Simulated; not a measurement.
Single-point calculation, with input and output: CH2ClNO

CH2ClNO, SMILES N=C(O)Cl, computed with RHF-CCSD(T), frozen core/def2-TZVPP.

The geometry comes from this level: PBE0-D4/def2-TZVP.

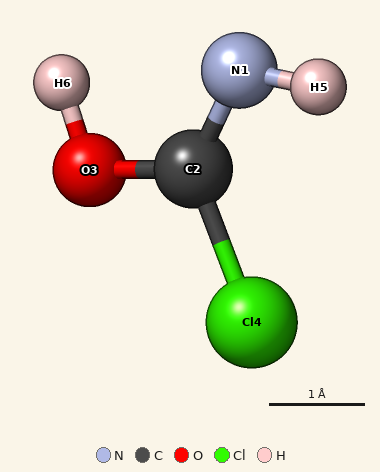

The structure (ball-and-stick view, seen at a tilt; atoms are numbered from 1 in the order of the input). Bond lengths as drawn: C–Cl 1.74 Å, C–N 1.25 Å, C–O 1.33 Å, H–N 1.01 Å and H–O 0.97 Å.

Summary

| quantity | value |
| --- | --- |
| outcome | converged |
| total energy | −17109.4710 eV |
| mean-field energy | −17086.5643 eV |
| CCSD correlation | −21.9204 eV |
| (T) correction | −0.9863 eV |
| T1 diagnostic | 0.013 |
| SCF solution under orbital rotations | stable |
| HOMO | −11.63 eV |
| LUMO | 3.67 eV |
| hardware | 2 threads of Arm Neoverse V1, 23 GiB of memory available, shared host |
| wall time | 30 s (CPU time 58 s) |
| peak memory | 1.3 GiB |

Input
```yaml
crystal:
  periodic: [false, false, false]
  atoms:
    - {symbol: N, position_ang: [0.254134, 1.005613, -0.299966]}
    - {symbol: C, position_ang: [-0.129963, -0.153038, -0.029707]}
    - {symbol: O, position_ang: [0.545905, -0.991008, 0.750368]}
    - {symbol: Cl, position_ang: [-1.586436, -0.916314, -0.589343]}
    - {symbol: H, position_ang: [-0.382594, 1.505650, -0.907223]}
    - {symbol: H, position_ang: [1.341054, -0.514802, 1.029570]}
basis:
  gaussian: {orbitals: def2-TZVPP}
correlation: {method: ccsd_t}
output: {orbitals: {seedname: orbitals}}
```

Run as:
```bash
dft run in.yaml --threads 2 --pin off --events-out ev --progress --plain --max-ram 4352MiB
```

What the program printed
```
Functional definition: HF
  name "HF"
  cite "Fock, Z. Phys. 61, 126 (1930) doi:10.1007/BF01340294"
  parent pbe
  exchange = exact_x
  correlation = 0
1010 factors; integrals over basis functions are off by at most 7.5e-4 eV
mean field evaluation 1: about -17082.8246 eV, gradient 4.1e1 eV
mean field evaluation 2: about -17083.0553 eV, gradient 4.2e1 eV
mean field evaluation 4: about -17086.4897 eV, gradient 3.6e0 eV
mean field evaluation 8: about -17086.5616 eV, gradient 5.6e-1 eV
mean field evaluation 16: about -17082.8266 eV, gradient 4.1e1 eV
mean field -17086.56426252 eV, -627.9196549585 hartree, gradient 9.1e-6 eV, S^2 0.000000; 0 other end points of the search recorded, 0 dependent functions left out
8 core orbitals not correlated: weight in the atoms' cores, before any rotation towards them, 1.000 or more for the frozen orbitals, at most 0.000 for the correlated occupied ones
reference -17086.56426252 eV, -627.9196549585 hartree; 12, 12 occupied and 143, 143 virtual orbitals, 1010 factors
second order -21.37809732 eV of doubles, -0.00000000 eV of singles
cycle   1  -21.29926324 eV  change    7.9e-2 eV  update   1.0e-1
cycle   2  -21.81193549 eV  change   -5.1e-1 eV  update   3.1e-2
cycle   3  -21.93488692 eV  change   -1.2e-1 eV  update   1.5e-2
cycle   4  -21.92071134 eV  change    1.4e-2 eV  update   3.6e-3
cycle   5  -21.92018267 eV  change    5.3e-4 eV  update   1.6e-3
cycle   6  -21.92069972 eV  change   -5.2e-4 eV  update   4.5e-4
cycle   7  -21.92039641 eV  change    3.0e-4 eV  update   2.0e-4
cycle   8  -21.92035216 eV  change    4.4e-5 eV  update   6.7e-5
cycle   9  -21.92036688 eV  change   -1.5e-5 eV  update   2.7e-5
```

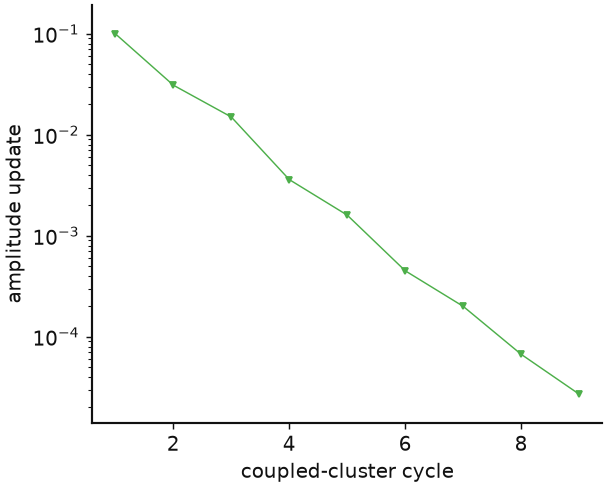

Convergence of the coupled-cluster equations: amplitude update against the coupled-cluster cycle. The residual falls at every step.

```
perturbative correction -0.98632862 eV, -0.0362469082 hartree
Total energy: -17109.47095802 eV, -628.7614604912 hartree
```

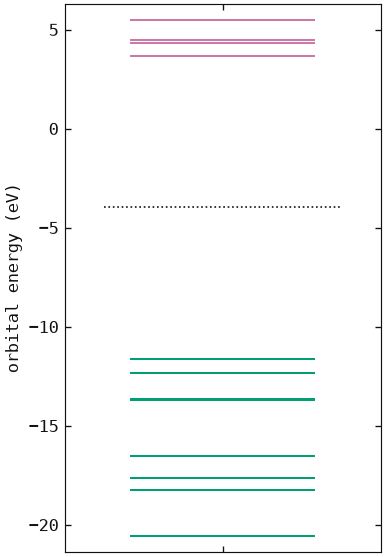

Orbital energies near the frontier; the dotted line parts filled from empty levels, and levels within 0.02 eV of each other stand side by side. Highest filled −11.63 eV, lowest empty 3.67 eV, 15.30 eV apart.
